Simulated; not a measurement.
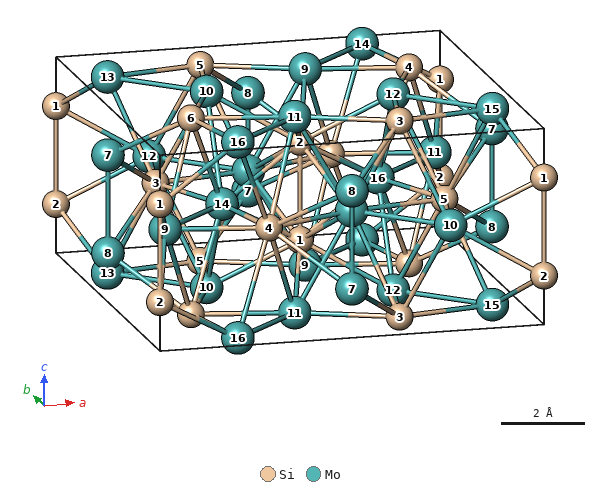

Fig. 1: The structure as given in the input (ball-and-stick view of the cell 2 times as large as that of the calculation, set on its symmetry axes, seen slightly off an axis; atoms are numbered from 1 in the order of the input).

Mo$_{5}$Si$_{3}$: single-point calculation

The run: single-point calculation of Mo$_{5}$Si$_{3}$ (16 atoms in the cell). Method and program: DFT PBE, scalar-relativistic, plane waves, PAW, no spin polarisation.

The structure derives from an entry of the Crystallography Open Database. It belongs to a series of runs on one base structure; here: structure reported for this formula (I4/mcm, No. 140). Figures and captions count atoms from 1; the log counts them from 0 in places.

Input:
```yaml
crystal:
  lattice:
    - [-4.81, 4.81, 2.45]
    - [4.81, -4.81, 2.45]
    - [4.81, 4.81, -2.45]
  atoms:
    - { symbol: Si, position: [0.75, 0.75, 0.0] }
    - { symbol: Si, position: [0.25, 0.25, 0.0] }
    - { symbol: Si, position: [0.17, 0.67, 0.84] }
    - { symbol: Si, position: [0.67, 0.83, 0.5] }
    - { symbol: Si, position: [0.83, 0.33, 0.16] }
    - { symbol: Si, position: [0.33, 0.17, 0.5] }
    - { symbol: Mo, position: [0.25, 0.75, 0.5] }
    - { symbol: Mo, position: [0.75, 0.25, 0.5] }
    - { symbol: Mo, position: [0.723, 0.574, 0.297] }
    - { symbol: Mo, position: [0.574, 0.277, 0.851] }
    - { symbol: Mo, position: [0.277, 0.426, 0.703] }
    - { symbol: Mo, position: [0.426, 0.723, 0.149] }
    - { symbol: Mo, position: [0.777, 0.074, 0.851] }
    - { symbol: Mo, position: [0.926, 0.777, 0.703] }
    - { symbol: Mo, position: [0.223, 0.926, 0.149] }
    - { symbol: Mo, position: [0.074, 0.223, 0.297] }
basis:
  ecutwfc: 420
kpoints:
  mp_grid: { grid: [4, 4, 4] }
hamiltonian:
  xc: pbe
scf:
  occupations: { method: gaussian, width: 0.1 }
  lower_state_search: "off"
output:
  forces: true
  stress: true
  eigenvalues: true
```

Run on 1 thread of Intel Xeon (Granite Rapids), 192 GiB of memory available, shared host.

Launch command:
```bash
dft run input.yaml --threads 1 --pin off --max-ram 2560MiB --backend cpu --events-out ev --progress --plain --runs-dir out
```

The program's output:
```
Engine: dft, x86_64-unknown-linux-gnu
Pseudopotentials: kind: paw
Pseudopotential: Si, paw, valence charge 4, recommended cutoff 420 eV (normal), Si.paw
Pseudopotential: Mo, paw, valence charge 14, recommended cutoff 420 eV (normal), Mo.paw
Functional definition: PBE
  parameter kappa = 0.804
  parameter beta = 0.06672455060314922
  exchange = pbe_x(kappa = kappa, mu = beta*pi^2/3)
  correlation = pbe_c(beta = beta)
Crystal: 16 atoms, lattice volume = 226.734 Å³
Basis set: ecut = 420 eV, 4397 PW (Γ), exchange–correlation on 100×100×100 points (8 copies of the dense FFT grid, shifted against one another)
Bands: 99, of which v1, the nominal top of the filled ones, is band 82 counted from 1 (81 counted from 0)
Symmetry: 16 space group operations
Space group: I4/mcm (ITA 140), of the structure as read, at distance tolerance 6.1e-5 Å
k-points: 13 of 64
Non-local potential: Si, projectors of the file, l = 0: 2, l = 1: 2, l = 2: 2
Non-local potential: Mo, projectors of the file, l = 0: 3, l = 1: 2, l = 2: 2, l = 3: 1
PAW form: soft (Blöchl's): semilocal exchange-correlation on the pseudo side does not see the compensation charge
PAW one-centre angular grid: Si, 110 points (default); XC on 64 Gauss nodes
PAW one-centre angular grid: Mo, 590 points (default); XC on 64 Gauss nodes
Initial density: superposition of atomic densities (neutral atoms: chi_scale 0, normalization atom), corrected by the library's trained network
Initial wavefunctions: pseudopotential atomic-orbital guess
Functional: x = pbe(κ = 0.804, μ = 0.2195149727645171), c = pbe(β = 0.06672455060314922)
SCF iter   1: F=—  HF=-53381.367302 eV  |F-HF|=—  |Δ(HF+E_count)|=         —  Δρ=6.55e-3  dr2=7.48e-2  ethr=1.77e-3  ⟨swp⟩=6.2  Hψ=4626  notcnv=0
preconditioner: auto → Kerker (q_TF=auto, 2.585 Å⁻¹)  [metal: Δε(μ)=0.091 eV  Ē_g=5.380 eV  σ=0.100 eV  W_gap=0.48  n_scr=54 (ndim 8)  ℏωp=22.6 eV  f_vac=0.000  D(μ)=9.97/eV (n_scr^D=86)]
SCF iter   2: F=—  HF=-53381.360938 eV  |F-HF|=—  |Δ(HF+E_count)|=   6.36e-3  Δρ=3.57e-3  dr2=2.01e-2  ethr=4.56e-5  ⟨swp⟩=1.4  Hψ=1526  notcnv=0
SCF iter   3: F=—  HF=-53381.358463 eV  |F-HF|=—  |Δ(HF+E_count)|=   2.48e-3  Δρ=5.20e-4  dr2=4.13e-4  ethr=1.23e-5  ⟨swp⟩=2.0  Hψ=1596  notcnv=0
SCF iter   4: F=—  HF=-53381.358437 eV  |F-HF|=—  |Δ(HF+E_count)|=   2.59e-5  Δρ=1.10e-4  dr2=2.42e-5  ethr=2.52e-7  ⟨swp⟩=2.0  Hψ=1717  notcnv=0
SCF iter   5: F=—  HF=-53381.358598 eV  |F-HF|=—  |Δ(HF+E_count)|=   1.60e-4  Δρ=2.38e-5  dr2=1.45e-6  ethr=1.47e-8  ⟨swp⟩=2.0  Hψ=1727  notcnv=0
SCF iter   6: F=-53381.358598 eV  HF=-53381.358598 eV  |F-HF|=4.74e-8  |Δ(HF+E_count)|=   5.77e-8  Δρ=4.51e-6  dr2=7.30e-8  ethr=6.10e-11  ⟨swp⟩=9.6  Hψ=5085  notcnv=0
SCF 1 converged in 6 iterations: F = -53381.358598 eV  dr2 = 7.30e-8
  greatest PAW one-centre occupation: 0.998 electrons in one spin orbital (limit 2), on the Mo atom at site 7 (counted from 0), in its partial waves of l = 0
```

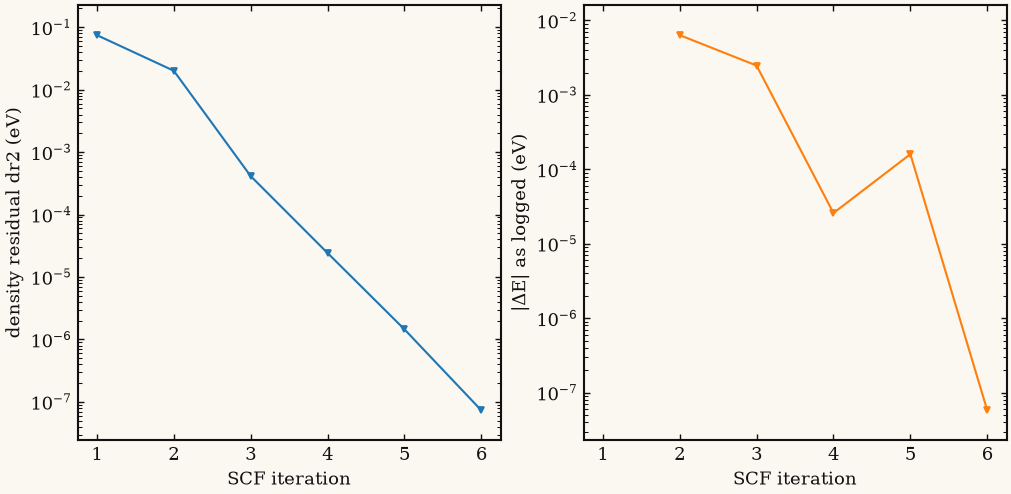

Fig. 2: Convergence of the self-consistent field: density residual dr2 and size of the energy change against the SCF iteration. The residual falls at every step.

```
SCF converged after 6 iterations
Free energy (F): -53381.358598 eV
Harris-Foulkes:  -53381.358598 eV  (|F-HF|=4.74e-8)
Internal energy: -53381.305793 eV  (E = F + TS)
E sigma→0 (E₀):  -53381.332195 eV
Entropy (-TS):   -0.052805 eV (-3.300 meV/atom)
Fermi energy:    18.774404 eV
--- Per-component energies (eV) ---
  E_band       = -587.345091
  E_kinetic    = 4694.147831
  E_local      = -9571.940441  (includes V_loc(G=0)·N_el)
  E_nonlocal   = 1581.356606
  E_hartree    = 3380.386927
  E_xc         = -2184.305157
  E_vxc        = -2595.402572  (∫ρ·V_xc dr)
  E_paw        = -35091.316811  (= ΣΔE_a)
  E_vpaw       = -1456.293886  (= ΣTr[D̂ρ^β])
  E_aug_tail   = 0.000380  (compensation charges beyond the density's cutoff)
  E_ewald      = -16189.635127
  E_smearing   = -0.052805  (= −TS)
  E_closure    = -0.000000  (closes the sum)
  Σ components = -53381.358598   (vs F -53381.358598, Δ=0.00e0)
--- Forces (eV/Å), atoms counted from 1 ---
  atom   1  Si     0.00000000     0.00000000     0.00000000
  atom   2  Si     0.00000000     0.00000000     0.00000000
  atom   3  Si    -0.20052477    -0.20052477     0.00000000
  atom   4  Si     0.20052477    -0.20052477    -0.00000000
  atom   5  Si     0.20052477     0.20052477     0.00000000
  atom   6  Si    -0.20052477     0.20052477     0.00000000
  atom   7  Mo    -0.00000000    -0.00000000     0.00000000
  atom   8  Mo     0.00000000     0.00000000     0.00000000
  atom   9  Mo     0.31869885     0.22273213     0.00000000
  atom  10  Mo    -0.22273213     0.31869885     0.00000000
  atom  11  Mo    -0.31869885    -0.22273213     0.00000000
  atom  12  Mo     0.22273213    -0.31869885    -0.00000000
  atom  13  Mo     0.31869885    -0.22273213     0.00000000
  atom  14  Mo    -0.22273213    -0.31869885     0.00000000
  atom  15  Mo    -0.31869885     0.22273213     0.00000000
  atom  16  Mo     0.22273213     0.31869885     0.00000000
  max |Σ_I F_I| component: 5.55e-17 eV/Å
--- Stress (GPa, compression-positive) ---
        4.654943       0.000000       0.000000
        0.000000       4.654943       0.000000
       -0.000000       0.000000       3.561415
  P = ⅓ Tr σ = 4.2904 GPa (42.904 kbar)
--- Band table (eV; the first three rows and the last of 13) ---
  k-point 0: bands = ["-42.4230", "-42.3156", "-42.2882", "-42.2882", "-42.2427", "-42.2357", "-42.2072", "-42.2072", "-42.1852", "-42.0475", "-17.6789", "-16.7263", "-16.7209", "-16.7209", "-16.7145", "-16.7145", "-16.7131", "-16.6199", "-16.5441", "-16.5202", "-16.5202", "-16.4437", "-16.4055", "-16.3881", "-16.3335", "-16.3335", "-16.2555", "-16.2555", "-16.2510", "-16.2024", "-16.1626", "-16.1626", "-16.1426", "-16.1417", "-16.1366", "-16.1366", "-16.1252", "-16.1252", "-16.1007", "-15.3603", "7.0411", "8.8037", "9.8375", "10.2390", "10.2390", "11.8408", "12.4820", "12.5913", "12.5913", "13.0247", "13.9431", "13.9431", "14.1263", "14.1274", "14.2290", "14.3156", "14.3224", "14.3224", "14.9186", "14.9186", "14.9393", "14.9607", "14.9607", "15.2311", "15.3700", "15.5205", "15.8434", "15.8434", "16.2159", "16.6181", "16.7056", "16.7056", "16.7765", "16.7824", "16.8956", "17.5601", "17.5601", "18.2214", "18.5897", "18.5897", "18.9887", "19.1734", "19.1734", "19.1919", "19.4076", "19.6357", "19.6357", "19.7262", "19.7600", "20.1688", "20.5269", "20.7560", "20.7560", "20.7668", "21.3634", "21.3634", "21.4558", "21.4558", "21.5665"]
  k-point 1: bands = ["-42.4221", "-42.3137", "-42.2934", "-42.2838", "-42.2511", "-42.2347", "-42.2058", "-42.2035", "-42.1849", "-42.0475", "-17.6787", "-16.7594", "-16.7508", "-16.7116", "-16.7055", "-16.6764", "-16.6640", "-16.6215", "-16.5640", "-16.5500", "-16.5174", "-16.4495", "-16.3985", "-16.3950", "-16.3306", "-16.3280", "-16.2649", "-16.2342", "-16.2298", "-16.2211", "-16.1793", "-16.1676", "-16.1516", "-16.1488", "-16.1422", "-16.1368", "-16.1122", "-16.1114", "-16.0959", "-15.3604", "7.1940", "8.7569", "9.5289", "10.2360", "10.2415", "11.7911", "12.2823", "12.6510", "12.8614", "13.1340", "13.6557", "13.8447", "14.0254", "14.2072", "14.2205", "14.3025", "14.4337", "14.5514", "14.8076", "14.8966", "14.9390", "15.0446", "15.0674", "15.1592", "15.6516", "15.7024", "15.9078", "16.2413", "16.2445", "16.5509", "16.5983", "16.6399", "16.8816", "16.9733", "17.0763", "17.3224", "17.6581", "18.0507", "18.2796", "18.4481", "18.6508", "18.8683", "19.2018", "19.2129", "19.2456", "19.3693", "19.6629", "19.8114", "19.9302", "20.3259", "20.3368", "20.5136", "20.5717", "21.0714", "21.0774", "21.2473", "21.2488", "21.2759", "21.3758"]
  k-point 2: bands = ["-42.4211", "-42.3101", "-42.3001", "-42.2763", "-42.2618", "-42.2338", "-42.2045", "-42.2008", "-42.1844", "-42.0475", "-17.6786", "-16.7742", "-16.7531", "-16.7087", "-16.6885", "-16.6565", "-16.6492", "-16.6232", "-16.5705", "-16.5616", "-16.5495", "-16.4333", "-16.4148", "-16.3902", "-16.3137", "-16.3116", "-16.2712", "-16.2508", "-16.2350", "-16.2139", "-16.1916", "-16.1794", "-16.1523", "-16.1463", "-16.1390", "-16.1378", "-16.1072", "-16.1003", "-16.0950", "-15.3604", "7.3968", "8.6162", "9.3239", "10.2024", "10.2405", "11.7449", "12.3131", "12.4523", "12.9647", "13.5125", "13.5407", "13.6390", "14.0963", "14.1488", "14.2714", "14.3131", "14.4047", "14.4446", "14.8162", "14.8718", "14.9716", "14.9867", "15.2086", "15.5861", "15.6127", "15.8311", "16.2156", "16.2785", "16.5635", "16.5648", "16.5846", "16.6945", "16.8939", "16.9354", "17.0443", "17.3175", "17.8659", "17.9632", "18.1058", "18.2256", "18.3456", "18.5088", "18.8902", "18.9186", "18.9492", "19.6853", "19.7361", "19.9351", "20.0066", "20.0174", "20.3551", "20.3878", "20.4121", "20.7605", "21.0169", "21.1311", "21.2841", "21.3464", "21.5844"]
  k-point 12: bands = ["-42.4196", "-42.2987", "-42.2987", "-42.2820", "-42.2791", "-42.2346", "-42.1973", "-42.1973", "-42.1858", "-42.0475", "-17.6785", "-16.7807", "-16.7134", "-16.7134", "-16.6961", "-16.6961", "-16.6059", "-16.5896", "-16.5896", "-16.5717", "-16.5678", "-16.4235", "-16.4198", "-16.3805", "-16.3269", "-16.3269", "-16.2593", "-16.2524", "-16.2408", "-16.2055", "-16.2055", "-16.1960", "-16.1960", "-16.1339", "-16.1339", "-16.1149", "-16.1149", "-16.0925", "-16.0711", "-15.3605", "7.6118", "9.0242", "9.0242", "9.8950", "9.9166", "11.5774", "12.1506", "12.7550", "12.7780", "12.7780", "13.5140", "13.8480", "13.9910", "13.9910", "14.2049", "14.6333", "14.6333", "14.8047", "15.1514", "15.1514", "15.3267", "15.5295", "15.7308", "15.9014", "15.9014", "16.0992", "16.1706", "16.1706", "16.1936", "16.2796", "16.2796", "16.6204", "16.8290", "17.1577", "17.5562", "17.5562", "17.6543", "17.7523", "17.8127", "17.8473", "17.8473", "18.3632", "18.8408", "18.8408", "19.0552", "19.0552", "19.1797", "19.3552", "19.5370", "19.6857", "19.8688", "20.8507", "20.9058", "20.9058", "21.0466", "21.3956", "21.3956", "21.5100", "22.0544"]
```

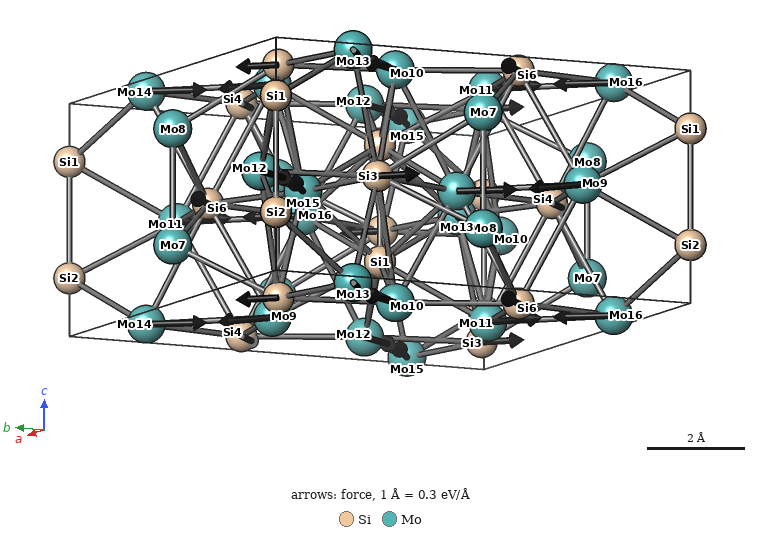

Fig. 3: Forces on the atoms as black arrows (ball-and-stick view of the cell 2 times as large as that of the calculation, set on its symmetry axes, seen at an oblique angle; atoms are numbered from 1 in the order of the input). The largest act on Mo9, Mo10, Mo11, Mo12, Mo13, Mo14 and 2 more (0.39 eV/Å); Si3, Si4, Si5, Si6 (0.28 eV/Å). The geometry is not a stationary point of this energy.

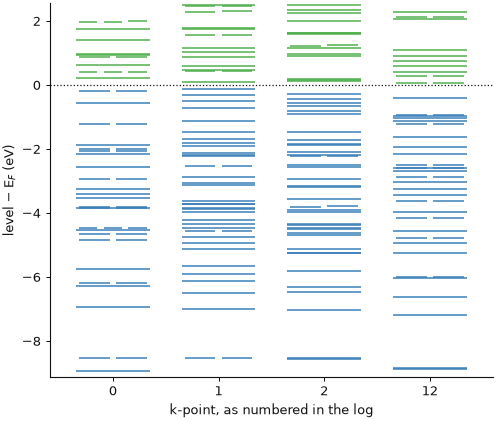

Fig. 4: Kohn–Sham levels near the Fermi level (dotted) at the few k-points that the log prints; levels within 0.02 eV of each other stand side by side. The system is metallic on the full mesh.

Results in brief:

```json
{"quantity": "outcome", "value": "converged"}
{"quantity": "space group (tolerance 0.01 Å)", "value": "I4/mcm (140)"}
{"quantity": "electrons treated", "value": "164"}
{"quantity": "free energy", "value": "−53381.3586 eV"}
{"quantity": "Fermi energy", "value": "18.774 eV"}
{"quantity": "gap on the k-point mesh", "value": "none (metallic)"}
{"quantity": "pressure", "value": "4.29 GPa"}
{"quantity": "largest force (length of the vector)", "value": "0.389 eV/Å"}
{"quantity": "wall time", "value": "7.7 s"}
{"quantity": "peak memory", "value": "0.64 GiB"}
```
